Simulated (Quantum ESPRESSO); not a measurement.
# E(M) of MnNi3

How stiff is the total moment of MnNi3, and does E(M) have further minima?

Calculated with Quantum ESPRESSO 7.5; PBE; plane waves with GBRV 1.5 PBE potentials, no spin-orbit coupling.

## (1) The starting structure

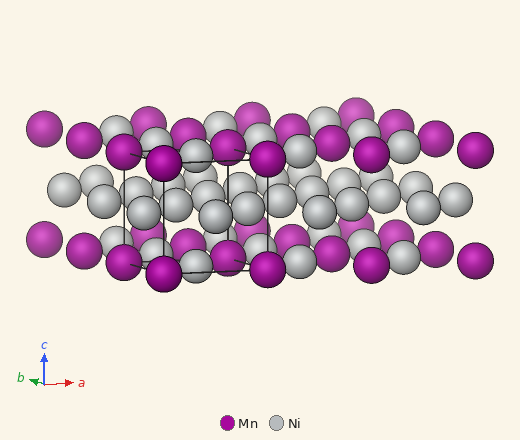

The starting structure, seen slightly off an axis (manganese purple, nickel light grey). 3×3×1 cells are drawn. Some periodic images of atoms are drawn too.

The cell comes from the Crystallography Open Database.

## (2) The free run

Input file pw.in:

```
&CONTROL
  calculation = 'scf'
  prefix = 'pwscf'
  outdir = './tmp'
  pseudo_dir = './pseudo'
  disk_io = 'nowf'
/
&SYSTEM
  ibrav = 0
  nat = 4
  ntyp = 2
  ecutwfc = 40
  ecutrho = 280
  nbnd = 48
  occupations = 'smearing'
  smearing = 'fd'
  degauss = 0.00734986
  nspin = 2
  starting_magnetization(1) = 0.2333
  starting_magnetization(2) = 0.0556
/
&ELECTRONS
  conv_thr = 8d-09
  electron_maxstep = 150
  mixing_beta = 0.3
/
ATOMIC_SPECIES
Mn     54.9380 mn_pbe_v1.5.uspp.F.UPF
Ni     58.6934 ni_pbe_v1.4.uspp.F.UPF
CELL_PARAMETERS bohr
   6.7897859658    0.0000000000    0.0000000000
   0.0000000000    6.7897859658    0.0000000000
   0.0000000000    0.0000000000    6.7897859658
ATOMIC_POSITIONS crystal
Mn      0.0000000000    0.0000000000    0.0000000000
Ni      0.0000000000    0.5000000000    0.5000000000
Ni      0.5000000000    0.0000000000    0.5000000000
Ni      0.5000000000    0.5000000000    0.0000000000
K_POINTS automatic
8 8 8 0 0 0
```

Command:

```bash
> OMP_NUM_THREADS=1 mpirun -n 2 pw.x -nk 2 -in pw.in > pw.out
```

Log:

```text
Program PWSCF v.7.5 starts

     Message from routine setup:
     using ibrav=0 with symmetry is DISCOURAGED, use correct ibrav instead

     K-points division:     npool     =       2
     Subspace diagonalization in iterative solution of the eigenvalue problem:

     G-vector sticks info
     --------------------
     sticks:   dense  smooth     PW     G-vecs:    dense   smooth      PW
     Sum        1033     593    185                24837    10779    1935

     Using Slab Decomposition

     bravais-lattice index     =            0
     lattice parameter (alat)  =       6.7898  a.u.
     unit-cell volume          =     313.0172 (a.u.)^3
     number of atoms/cell      =            4
     number of atomic types    =            2
     number of electrons       =        69.00
     number of Kohn-Sham states=           48
     kinetic-energy cutoff     =      40.0000  Ry
     charge density cutoff     =     280.0000  Ry
     scf convergence threshold =      8.0E-09
     mixing beta               =       0.3000
     number of iterations used =            8  plain     mixing
     Exchange-correlation=  SLA  PW   PBX  PBC
                           (   1   4   3   4   0   0   0)

     celldm(1)=   6.789786  celldm(2)=   0.000000  celldm(3)=   0.000000
     celldm(4)=   0.000000  celldm(5)=   0.000000  celldm(6)=   0.000000

     crystal axes: (cart. coord. in units of alat)
               a(1) = (   1.000000   0.000000   0.000000 )
               a(2) = (   0.000000   1.000000   0.000000 )
               a(3) = (   0.000000   0.000000   1.000000 )

     reciprocal axes: (cart. coord. in units 2 pi/alat)
               b(1) = (  1.000000  0.000000  0.000000 )
               b(2) = (  0.000000  1.000000  0.000000 )
               b(3) = (  0.000000  0.000000  1.000000 )

     PseudoPot. # 1 for Mn read from file:
     mn_pbe_v1.5.uspp.F.UPF
     Pseudo is Ultrasoft + core correction, Zval = 15.0
     Generated by new atomic code, or converted to UPF format
     Using radial grid of  859 points,  6 beta functions with:
                l(1) =   0
                l(2) =   0
                l(3) =   1
                l(4) =   1
                l(5) =   2
                l(6) =   2
     Q(r) pseudized with  8 coefficients,  rinner =    0.950   0.950   0.950
                                                       0.950   0.950

     PseudoPot. # 2 for Ni read from file:
     ni_pbe_v1.4.uspp.F.UPF
     Pseudo is Ultrasoft + core correction, Zval = 18.0
     Generated by new atomic code, or converted to UPF format
     Using radial grid of  865 points,  6 beta functions with:
                l(1) =   0
                l(2) =   0
                l(3) =   1
                l(4) =   1
                l(5) =   2
                l(6) =   2
     Q(r) pseudized with 10 coefficients,  rinner =    0.980   0.980   0.980
                                                       0.980   0.980

     atomic species   valence    mass     pseudopotential
     Mn               15.00    54.93800     Mn( 1.00)
     Ni               18.00    58.69340     Ni( 1.00)

     Starting magnetic structure
     atomic species   magnetization
     Mn              0.233
     Ni              0.056

     48 Sym. Ops., with inversion, found

   Cartesian axes

     site n.     atom                  positions (alat units)
         1        Mn     tau(   1) = (   0.0000000   0.0000000   0.0000000  )
         2        Ni     tau(   2) = (   0.0000000   0.5000000   0.5000000  )
         3        Ni     tau(   3) = (   0.5000000   0.0000000   0.5000000  )
         4        Ni     tau(   4) = (   0.5000000   0.5000000   0.0000000  )

     number of k points=    35  Fermi-Dirac smearing, width (Ry)=  0.0073
                       cart. coord. in units 2pi/alat
        k(    1) = (   0.0000000   0.0000000   0.0000000), wk =   0.0019531
        k(    2) = (   0.0000000   0.0000000   0.1250000), wk =   0.0117188
        k(    3) = (   0.0000000   0.0000000   0.2500000), wk =   0.0117188
        k(    4) = (   0.0000000   0.0000000   0.3750000), wk =   0.0117188
        k(    5) = (   0.0000000   0.0000000  -0.5000000), wk =   0.0058594
        [... 30 further k-points ...]

     Dense  grid:    24837 G-vectors     FFT dimensions: (  40,  40,  40)

     Smooth grid:    10779 G-vectors     FFT dimensions: (  27,  27,  27)

     Check: negative core charge=   -0.000039
     Generating pointlists ...
     new r_m :   0.2917 (alat units)  1.9805 (a.u.) for type    1
     new r_m :   0.2917 (alat units)  1.9805 (a.u.) for type    2

     Initial potential from superposition of free atoms

     starting charge      62.4999, renormalised to      69.0000
     Starting wfcs are   52 randomized atomic wfcs

     Self-consistent Calculation

     iteration #  1     ecut=    40.00 Ry     beta= 0.30
     Davidson diagonalization with overlap
     ethr =  1.00E-02,  avg # of iterations =  3.8

     total energy              =   -1217.74252513 Ry
     estimated scf accuracy    <      96.01519191 Ry

     total magnetization       =     2.14 Bohr mag/cell
     absolute magnetization    =     2.15 Bohr mag/cell

     iteration #  2     ecut=    40.00 Ry     beta= 0.30
     Davidson diagonalization with overlap
     ethr =  1.00E-02,  avg # of iterations =  3.0

     total energy              =   -1237.31104991 Ry
     estimated scf accuracy    <      42.21922829 Ry

     total magnetization       =     0.25 Bohr mag/cell
     absolute magnetization    =     0.29 Bohr mag/cell

     iteration #  3     ecut=    40.00 Ry     beta= 0.30
     Davidson diagonalization with overlap
     ethr =  1.00E-02,  avg # of iterations =  3.1

     total energy              =   -1240.38100356 Ry
     estimated scf accuracy    <       3.09917878 Ry

     total magnetization       =     5.01 Bohr mag/cell
     absolute magnetization    =     5.20 Bohr mag/cell

     [... further iterations left out ...]

     iteration # 18     ecut=    40.00 Ry     beta= 0.30
     Davidson diagonalization with overlap
     ethr =  2.10E-09,  avg # of iterations =  2.0

     negative rho (up, down):  0.000E+00 9.371E-05

     total energy              =   -1241.07663086 Ry
     estimated scf accuracy    <       0.00000194 Ry

     total magnetization       =     4.92 Bohr mag/cell
     absolute magnetization    =     5.36 Bohr mag/cell

     iteration # 19     ecut=    40.00 Ry     beta= 0.30
     Davidson diagonalization with overlap
     ethr =  2.10E-09,  avg # of iterations =  1.0

     negative rho (up, down):  0.000E+00 9.339E-05

     total energy              =   -1241.07663122 Ry
     estimated scf accuracy    <       0.00000008 Ry

     total magnetization       =     4.92 Bohr mag/cell
     absolute magnetization    =     5.36 Bohr mag/cell

     iteration # 20     ecut=    40.00 Ry     beta= 0.30
     Davidson diagonalization with overlap
     ethr =  1.22E-10,  avg # of iterations =  2.0

     negative rho (up, down):  0.000E+00 9.331E-05

     total energy              =   -1241.07663129 Ry
     estimated scf accuracy    <       0.00000002 Ry

     total magnetization       =     4.92 Bohr mag/cell
     absolute magnetization    =     5.36 Bohr mag/cell

     iteration # 21     ecut=    40.00 Ry     beta= 0.30
     Davidson diagonalization with overlap
     ethr =  2.64E-11,  avg # of iterations =  1.3

     negative rho (up, down):  0.000E+00 9.325E-05

     Magnetic moment per site  (integrated on atomic sphere of radius R)
     atom   1 (R=0.292)  charge= 13.3470  magn=  3.2337
     atom   2 (R=0.292)  charge= 16.8074  magn=  0.5735
     atom   3 (R=0.292)  charge= 16.8074  magn=  0.5735
     atom   4 (R=0.292)  charge= 16.8074  magn=  0.5735

     End of self-consistent calculation

     [... lines left out ...]
     the Fermi energy is    17.0024 ev

!    total energy              =   -1241.07663132 Ry
     estimated scf accuracy    <          1.4E-09 Ry
     smearing contrib. (-TS)   =      -0.01011859 Ry
     internal energy E=F+TS    =   -1241.06651273 Ry

     The total energy is F=E-TS. E is the sum of the following terms:
     one-electron contribution =    -686.57687831 Ry
     hartree contribution      =     384.77804781 Ry
     xc contribution           =    -133.29944568 Ry
     ewald contribution        =    -805.96823655 Ry

     total magnetization       =     4.92 Bohr mag/cell
     absolute magnetization    =     5.36 Bohr mag/cell

     convergence has been achieved in  21 iterations

=------------------------------------------------------------------------------=
   JOB DONE.
=------------------------------------------------------------------------------=
```

It took 41 s on 2 MPI ranks of Intel Xeon 6975P-C (Granite Rapids), shared host; peak memory 0.29 GiB; 82 s of CPU time.

Spin moment in the atom's sphere by atom:

| atom | spin moment in the atom's sphere (μB) |
| --- | --- |
| Mn1 | 3.23 |
| Ni2 | 0.57 |
| Ni3 | 0.57 |
| Ni4 | 0.57 |

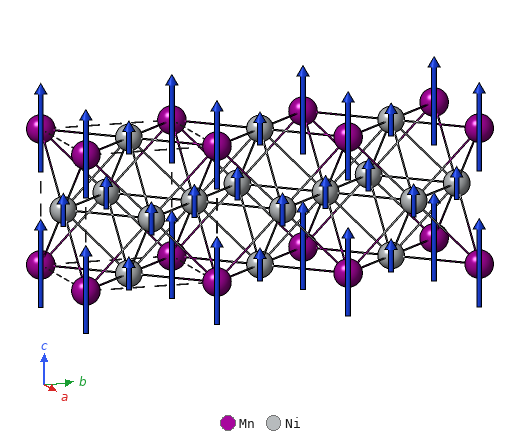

Spin moment in the atom's sphere as arrows, the longest 3.23 μB. Up and down stand for the sign. Arrows give size and sign along the axis of quantisation, drawn up and down the page. Each arrow also spans its atom, so small moments look longer than they are. 1×3×1 cells are drawn. Some periodic images of atoms are drawn too.

Read from the output:

```
smearing term TS       : 0.1377 eV
magnetization          : 4.916 μB
absolute magnetization : 5.359 μB
final state            : ferromagnetic
```

## (3) Moment fixed at 0 μB

The two spin channels are filled to separate Fermi energies, so that the total moment meets the target. Half of the up one less the down one is the slope dE/dM.

pw.in, as its differences from that of step 2:

```diff
@@ -18,4 +18,5 @@
   nspin = 2
-  starting_magnetization(1) = 0.2333
-  starting_magnetization(2) = 0.0556
+  starting_magnetization(1) = 0.0117
+  starting_magnetization(2) = 0.0028
+  tot_magnetization = 0
 /
```

Log:

```text
     [... lines left out ...]
Program PWSCF v.7.5 starts
     [... lines left out ...]
     number of atoms/cell      =            4
     [... lines left out ...]
     number of electrons       =        69.00 (up:  34.50, down:  34.50)
     number of Kohn-Sham states=           48
     kinetic-energy cutoff     =      40.0000  Ry
     charge density cutoff     =     280.0000  Ry
     scf convergence threshold =      8.0E-09
     [... lines left out ...]
     48 Sym. Ops., with inversion, found
     [... lines left out ...]
     number of k points=    35  Fermi-Dirac smearing, width (Ry)=  0.0073
     [... lines left out ...]
     iteration # 24     ecut=    40.00 Ry     beta= 0.30
     [... lines left out ...]
     Magnetic moment per site  (integrated on atomic sphere of radius R)
     atom   1 (R=0.292)  charge= 13.3638  magn=  0.0007
     atom   2 (R=0.292)  charge= 16.7927  magn= -0.0003
     atom   3 (R=0.292)  charge= 16.7927  magn= -0.0003
     atom   4 (R=0.292)  charge= 16.7927  magn= -0.0003
     [... lines left out ...]
     the spin up/dw Fermi energies are    17.0817   17.0818 ev
!    total energy              =   -1240.99756926 Ry
     estimated scf accuracy    <          5.6E-09 Ry
     smearing contrib. (-TS)   =      -0.02487869 Ry
     [... lines left out ...]
     total magnetization       =    -0.00 Bohr mag/cell
     absolute magnetization    =     0.00 Bohr mag/cell
     convergence has been achieved in  24 iterations
```

Run time: 46 s. Hardware: 2 MPI ranks; peak memory 0.24 GiB.

Read from the output:

| Quantity | Value |
| --- | --- |
| magnetization | 0 μB |
| absolute magnetization | 0 μB |
| half the difference of the two Fermi energies | -0.1 meV |
| largest moment | 0 μB |

## (4) Moment fixed at 1.219 μB

pw.in, as its differences from that of step 3:

```diff
@@ -13,3 +13,3 @@
   ecutrho = 280
-  nbnd = 48
+  nbnd = 49
   occupations = 'smearing'
@@ -18,5 +18,5 @@
   nspin = 2
-  starting_magnetization(1) = 0.0117
-  starting_magnetization(2) = 0.0028
-  tot_magnetization = 0
+  starting_magnetization(1) = 0.0438
+  starting_magnetization(2) = 0.0104
+  tot_magnetization = 1.219
 /
```

Log:

```text
     [... lines left out ...]
Program PWSCF v.7.5 starts
     [... lines left out ...]
     number of atoms/cell      =            4
     [... lines left out ...]
     number of electrons       =        69.00 (up:  35.11, down:  33.89)
     number of Kohn-Sham states=           49
     kinetic-energy cutoff     =      40.0000  Ry
     charge density cutoff     =     280.0000  Ry
     scf convergence threshold =      8.0E-09
     [... lines left out ...]
     48 Sym. Ops., with inversion, found
     [... lines left out ...]
     number of k points=    35  Fermi-Dirac smearing, width (Ry)=  0.0073
     [... lines left out ...]
     iteration # 25     ecut=    40.00 Ry     beta= 0.30
     [... lines left out ...]
     Magnetic moment per site  (integrated on atomic sphere of radius R)
     atom   1 (R=0.292)  charge= 13.3553  magn=  1.9837
     atom   2 (R=0.292)  charge= 16.7957  magn= -0.2679
     atom   3 (R=0.292)  charge= 16.7957  magn= -0.2679
     atom   4 (R=0.292)  charge= 16.7957  magn= -0.2679
     [... lines left out ...]
     the spin up/dw Fermi energies are    16.9358   17.5392 ev
!    total energy              =   -1241.02012878 Ry
     estimated scf accuracy    <          2.7E-09 Ry
     smearing contrib. (-TS)   =      -0.02305810 Ry
     [... lines left out ...]
     total magnetization       =     1.22 Bohr mag/cell
     absolute magnetization    =     2.94 Bohr mag/cell
     convergence has been achieved in  25 iterations
```

It took 50 s on 2 MPI ranks; peak memory 0.29 GiB; 1.7 min of CPU time.

Spin moment in the atom's sphere by atom:

| atom | spin moment in the atom's sphere (μB) |
| --- | --- |
| Mn1 | 1.98 |
| Ni2 | -0.27 |
| Ni3 | -0.27 |
| Ni4 | -0.27 |

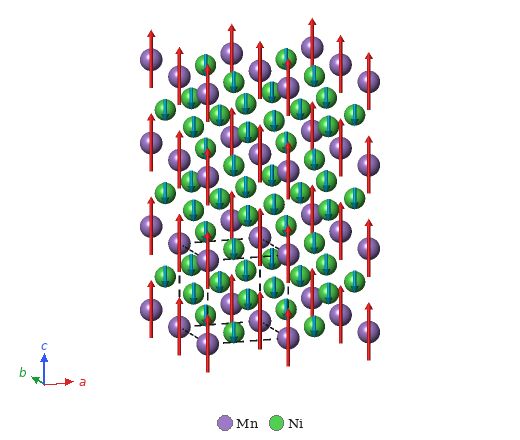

Spin moment in the atom's sphere as arrows, the longest 1.98 μB. Up and down stand for the sign. Arrows give size and sign along the axis of quantisation, drawn up and down the page. Each arrow also spans its atom, so small moments look longer than they are. The two directions have two colours. 2×2×3 cells are drawn. Some periodic images of atoms are drawn too.

Numbers from this step:

| Quantity | Value |
| --- | --- |
| magnetization | 1.219 μB |
| absolute magnetization | 2.937 μB |
| half the difference of the two Fermi energies | -301.7 meV |

## (5) Moment fixed at 2.439 μB

pw.in, as its differences from that of step 4:

```diff
@@ -18,5 +18,5 @@
   nspin = 2
-  starting_magnetization(1) = 0.0438
-  starting_magnetization(2) = 0.0104
-  tot_magnetization = 1.219
+  starting_magnetization(1) = 0.0876
+  starting_magnetization(2) = 0.0208
+  tot_magnetization = 2.439
 /
```

Log:

```text
     [... lines left out ...]
Program PWSCF v.7.5 starts
     [... lines left out ...]
     number of atoms/cell      =            4
     [... lines left out ...]
     number of electrons       =        69.00 (up:  35.72, down:  33.28)
     number of Kohn-Sham states=           49
     kinetic-energy cutoff     =      40.0000  Ry
     charge density cutoff     =     280.0000  Ry
     scf convergence threshold =      8.0E-09
     [... lines left out ...]
     48 Sym. Ops., with inversion, found
     [... lines left out ...]
     number of k points=    35  Fermi-Dirac smearing, width (Ry)=  0.0073
     [... lines left out ...]
     iteration # 21     ecut=    40.00 Ry     beta= 0.30
     [... lines left out ...]
     Magnetic moment per site  (integrated on atomic sphere of radius R)
     atom   1 (R=0.292)  charge= 13.3351  magn=  2.8420
     atom   2 (R=0.292)  charge= 16.8067  magn= -0.1484
     atom   3 (R=0.292)  charge= 16.8067  magn= -0.1484
     atom   4 (R=0.292)  charge= 16.8067  magn= -0.1484
     [... lines left out ...]
     the spin up/dw Fermi energies are    16.9470   17.6576 ev
!    total energy              =   -1241.05063438 Ry
     estimated scf accuracy    <          7.8E-09 Ry
     smearing contrib. (-TS)   =      -0.01923559 Ry
     [... lines left out ...]
     total magnetization       =     2.44 Bohr mag/cell
     absolute magnetization    =     3.54 Bohr mag/cell
     convergence has been achieved in  21 iterations
```

Wall time 41 s (2 MPI ranks); peak memory 0.23 GiB; 81 s of CPU time.

This step gave:

```
magnetization                                 : 2.439 μB
absolute magnetization                        : 3.537 μB
half the difference of the two Fermi energies : -355.3 meV
largest moment                                : 2.842 μB
```

## (6) The curve

The runs not shown differ in the target, the start and the number of states alone. The point at 4.92 μB is the free run, entered with slope zero.

Table of energy over the lowest by total spin moment:

| total spin moment (μB a cell) | energy over the lowest (meV a cell) |
| --- | --- |
| 0.00 | 1076 |
| 1.22 | 769 |
| 2.44 | 354 |
| 3.66 | 78.9 |
| 4.88 | 0.128 |
| 4.92 | 0 |
| 6.10 | 164 |
| 7.32 | 895 |

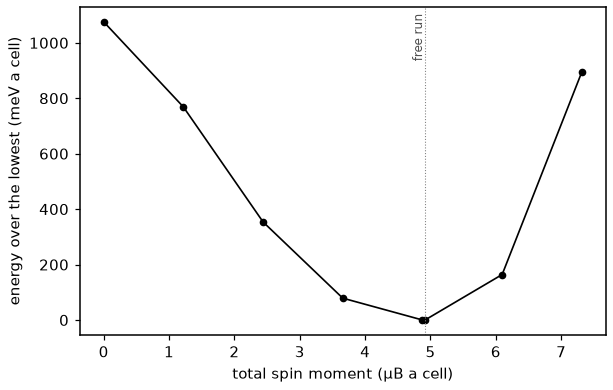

Energy over the lowest, plotted against total spin moment.

Table of dE/dM by total spin moment:

| total spin moment (μB a cell) | dE/dM (meV/μB) |
| --- | --- |
| 0.00 | -0.0728 |
| 1.22 | -302 |
| 2.44 | -355 |
| 3.66 | -92.8 |
| 4.88 | -6.47 |
| 4.92 | 0 |
| 6.10 | 317 |
| 7.32 | 874 |

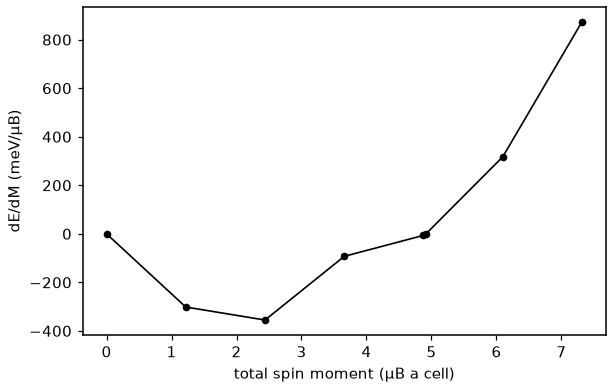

dE/dM, plotted against total spin moment.

Largest site moment against total spin moment:

| total spin moment (μB a cell) | largest site moment (μB) |
| --- | --- |
| 0.00 | 7.1e-4 |
| 1.22 | 1.98 |
| 2.44 | 2.84 |
| 3.66 | 3.11 |
| 4.88 | 3.23 |
| 4.92 | 3.23 |
| 6.10 | 3.44 |
| 7.32 | 3.66 |

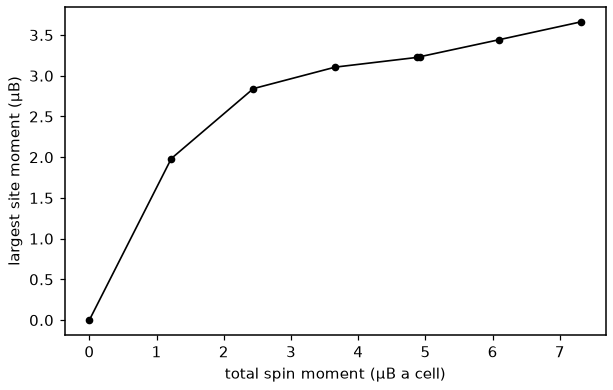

Largest site moment against total spin moment.

## (7) Summary of results

```
moment of the free run                              : 4.92 μB a cell
energy at zero total moment                         : 1076 meV a cell over the lowest
ΔE/ΔM² from the lowest point to 6.10 and to 3.66 μB : 118 and 50 meV/μB²
```

At zero total moment the site moments vanish, so the 1076 meV a cell is the energy of forming them. The points show one minimum alone. All runs start parallel; opposed orders may lie lower. Energies are free energies at an electronic temperature of 1160 K, which lowers moments and differences where the moments are itinerant.

[Logs and program files are shortened in this print: banners, set-up blocks, solver, clock and traceback lines can be left out without a mark of their own.]

[Logs are printed without paths, hosts, clocks, repeated set-up lines and the standing remarks that a program may print on its own settings, such as how far it seeks lower states.]

[Hosts, paths, dates, database ids (printed as entryN), source tags and the programs' standing remarks are cut or masked in the printed files.]

[Where a cell is said to come from a database of computed structures, the database is the Materials Project.]
